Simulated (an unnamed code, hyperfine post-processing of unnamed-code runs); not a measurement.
# MnGa2S4: paramagnetic NMR shifts, part 2 of 2

Wanted: contact shifts and dipolar anisotropies of 71Ga and 33S in paramagnetic MnGa2S4 at 298 K.

DFT, PBEsol+U, plane-wave PAW, default files, collinear spin, scalar-relativistic.

So far: Set-up; All moments parallel; Reversing single moments.

### 4. The ladder of functionals

Spin transfer to the ligands hangs on how far the functional delocalises the open shell, so other levels show how much the fields depend on it.

Contact fields (T) with all moments parallel; times on 4 threads of Arm Neoverse V1, shared host. PBE0 ran on a 2×3×3 mesh, against 2×4×4 for the first row. Each level takes the cutoff that its files ask for.

```
              level  moment (μB)     time  Ga(1)  Ga(2)     S
PBEsol +U Mn 3.9 eV        10.00     37 s   7.92   8.21  2.30
             r2SCAN        10.00     80 s   9.54   10.5  3.91
             PBEsol        10.00     29 s   11.3   12.3  3.54
               PBE0        10.00  5.9 min   7.33   7.88  2.80
```

### 5. Shifts at temperature

The shift is δ = B · g μB (S + 1) / (3 k_B (T − Θ)) with g = 2; at 298 K and Θ = 0 K one tesla gives 5260 ppm. The anisotropy is a sum over point dipoles on the Mn ions, scaled alike; on atoms bound to Mn, spin in their own p shell adds an anisotropy that this leaves out.

```
 site  nucleus  δ_iso (ppm)  with the calculated Θ  reduced anisotropy (ppm)  asymmetry
Ga(1)     71Ga        41700                  39200                       579       0.00
Ga(2)     71Ga        43200                  40600                     -1010       0.00
    S      33S        12100                  11400                      3150       0.08
```

The reduced anisotropy is δ_zz − δ_iso, with zz the principal value farthest from δ_iso. The Weiss constant adds its own doubt: exchange couplings from semilocal functionals with a U can miss even their sign, and a Θ lower by 100 K would lower every shift by 25 %.

71Ga MAS at 4.7 T (61.2 MHz), 40 kHz, 298 K; contact and dipolar shift alone, no orbital or quadrupolar part; lines under 1.5 % of the strongest are left out. Lines of the NMR spectrum (strongest = 100):

```
position (ppm)         label  intensity
       41004.0      Ga(1) -1        6.1
       41657.6  Ga(1) centre        100
       41895.9      Ga(2) -2        4.0
       42311.2      Ga(1) +1        4.7
       42549.5      Ga(2) -1         11
       43203.2  Ga(2) centre         79
       43856.8      Ga(2) +1         17
```

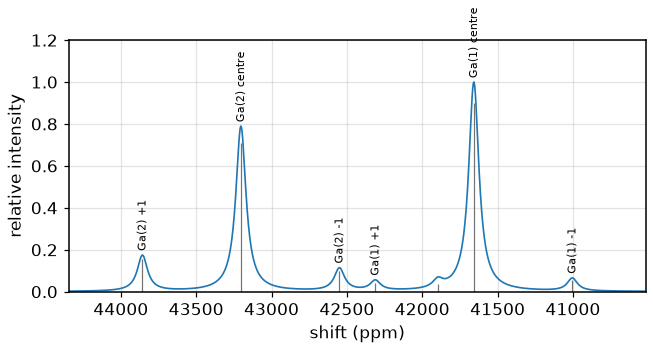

The NMR spectrum, broadened with Lorentzians of width 82 ppm; bars mark the lines.

### 6. A run that failed

One trial run was spoilt on purpose (a keyword that the input doesn't take in that place).

input.yaml reads:

```yaml
crystal:
  lattice:
    - [10.90541098, 0.0, 0.0]
    - [0.0, 5.45270549, 0.0]
    - [-2.72635275, -2.72635275, 5.14362789]
  atoms:
    - { symbol: Ga, position: [0.2499999976, 0.4999999971, -8.6e-09] }
    - { symbol: Ga, position: [0.7499999976, 0.4999999971, -8.6e-09] }
    - { symbol: Ga, position: [0.1250000009, 0.7500000002, 0.5000000032] }
    - { symbol: Ga, position: [0.6250000009, 0.7500000002, 0.5000000032] }
    - { symbol: Mn, position: [0.375000002, 0.2500000005, 0.5000000072], spin: 5.0 }
    - { symbol: Mn, position: [0.875000002, 0.2500000005, 0.5000000072], spin: 5.0 }
    - { symbol: S, position: [0.1761273541, 0.8567007355, 0.2333886906] }
    - { symbol: S, position: [0.6761273541, 0.8567007355, 0.2333886906] }
    - { symbol: S, position: [0.3116560305, 0.6477452931, 0.7666113112] }
    - { symbol: S, position: [0.8116560305, 0.6477452931, 0.7666113112] }
    - { symbol: S, position: [0.0716496261, 0.1188660184, 0.7666113116] }
    - { symbol: S, position: [0.5716496261, 0.1188660184, 0.7666113116] }
    - { symbol: S, position: [0.4405669888, 0.3766879552, 0.2333886848] }
    - { symbol: S, position: [0.9405669888, 0.3766879552, 0.2333886848] }
magnetization:
  spin_polarized: true
kpoints:
  mp_grid: { grid: [2, 4, 4] }
scf:
  lower_state_search: "off"
  occupations: { method: fermi_dirac, width: 0.02 }
  max_iter: 60
hamiltonian:
  xc: pbesol
  hubbard: [{ species: Mn, l: d, u_eff: 3.9 }]
output:
  efg:
    contact_densities: true
    quadrupole_moments_barn: { Ga: 0.107, Mn: 0.33, S: -0.0694 }
  forces: true
ecutwfc: 400
```

Run with:

```
$ dft run input.yaml --threads 4 --pin off --max-ram 8192MiB --backend cpu --events-out ev --progress --plain --runs-dir out
```

Output:

```text
Error: YAML parse error: error: line 37 column 1: unknown field `ecutwfc`, expected one of crystal, accuracy, basis, kpoints, hamiltonian, magnetization, projection, total_charge, correlation, batch, efield, external_charges, scf, relax, neb, saddle, md, ramp, phonons, dielectric, real_time, elastic, magnetic_configurations, gw, evaluate, workflow, output, checkpoint, execution
  --> <input>:37:1
   |
35 |     quadrupole_moments_barn: { Ga: 0.107, Mn: 0.33, S: -0.0694 }
36 |   forces: true
37 | ecutwfc: 400
   | ^ unknown field `ecutwfc`, expected one of crystal, accuracy, basis, kpoints, hamiltonian, magnetization, projection, total_charge, correlation, batch, efield, external_charges, scf, relax, neb, saddle, md, ramp, phonons, dielectric, real_time, elastic, magnetic_configurations, gw, evaluate, workflow, output, checkpoint, execution
38 | checkpoint: { write: ck, compress: false, write_wavefunctions: fa…
   |
```

It took 0.02 s on 4 threads of Arm Neoverse V1, shared host; peak memory 0.023 GiB.

The program refused it. It gives no fields.

### 7. Summary of results

| Item | Value |
| --- | --- |
| spin of Mn | 2.50 |
| Weiss constant, mean field (rough, not used) | -19 K |
| 71Ga contact shift at 298 K, Θ = 0 K | 41700, 43200 ppm |
| 33S contact shift at 298 K, Θ = 0 K | 12100 ppm |

At 298 K the Mn moments shift 71Ga on Ga(1) by 41700 ppm, 71Ga on Ga(2) by 43200 ppm and 33S on S by 12100 ppm, scaled with a pure Curie law. No measured Weiss constant is at hand, and the one from single flips is too rough to scale with, so the shifts are given for a pure Curie law; each 30 K of Θ would move them by about 10 %. The flip reverses only 2 of the 4 nearest couplings; if all are alike and farther ones are small, Θ would be near -38 K, and at 298 K every shift would be 0.89 times the value at Θ = 0. The calculated Θ of -19 K would multiply them by 0.94. Over the levels shown that keep the moment, the field at Ga(1) runs from 7.33 T (PBE0) to 11.3 T (PBEsol). 1 further run of this session (trial settings, or flips that did not finish) is not shown. All this holds only well above the ordering temperature and the strongest exchange, neither of which is computed. The orbital (chemical) shift and the pseudocontact shift from g anisotropy are not included. For anions bound to the magnetic ion the point-dipole anisotropy lacks the spin in their own p orbitals, and their lines are broad and relax fast. The dipole sum is for a spherical crystallite; bulk susceptibility, which broadens real lines, and quadrupolar couplings are left out.

[Logs are printed without paths, hosts, clocks, repeated set-up lines and the standing remarks that a program may print on its own settings, such as how far it seeks lower states.]

[Hosts, paths, dates, database ids (printed as entryN), source tags and the programs' standing remarks are cut or masked in the printed files.]
